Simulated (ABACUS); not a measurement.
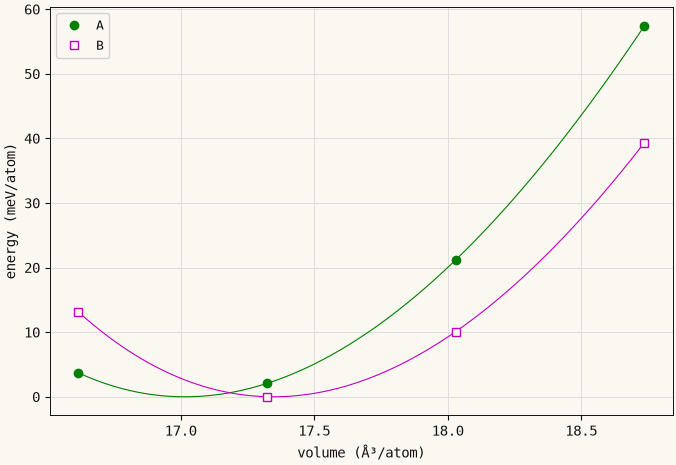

The figure compares two calculations of the energy against volume, each curve from its own zero. The first is for Ti, space group Im-3m (No. 229).

The cell holds 1 atom.

Method: DFT in plane waves or numerical atomic orbitals with pseudopotentials, no spin polarisation; energies at scaled volumes of the given cell, shape and fractions fixed, counted from the fit's minimum, third-order Birch-Murnaghan fit (ABACUS 3.10.1). Level: revTPSS.

k mesh 7×7×7; occupations Fermi–Dirac; smearing width 0.05 eV; potentials SG15 ONCV 1.2 PBE; wave cutoff 1320 eV; density cutoff 5279 eV; program settings basis pw.

In the second, the level changes from revTPSS to M06-L.

Which of A and B is the second calculation, and what did the change do?

B. The equilibrium volume rises from 17.02 to 17.35 Å³/atom (+1.9 %) and the bulk modulus rises from 123 to 128 GPa (+4.1 %).

For both, limits of the calculation: coarse k mesh.

V0 and the bulk modulus come from third-order Birch–Murnaghan fits.

Wall time of the runs, where recorded: M06-L equation of state (4 runs), 4.8 to 5.3 s each on 4 MPI ranks of AMD EPYC 9R45 (Zen 5); revTPSS equation of state (4 runs), 8.8 to 11 s each on 4 MPI ranks of Intel Xeon Platinum 8488C (Sapphire Rapids). Each time covers all that its run computed. The hosts were shared with other jobs, which can slow a run.
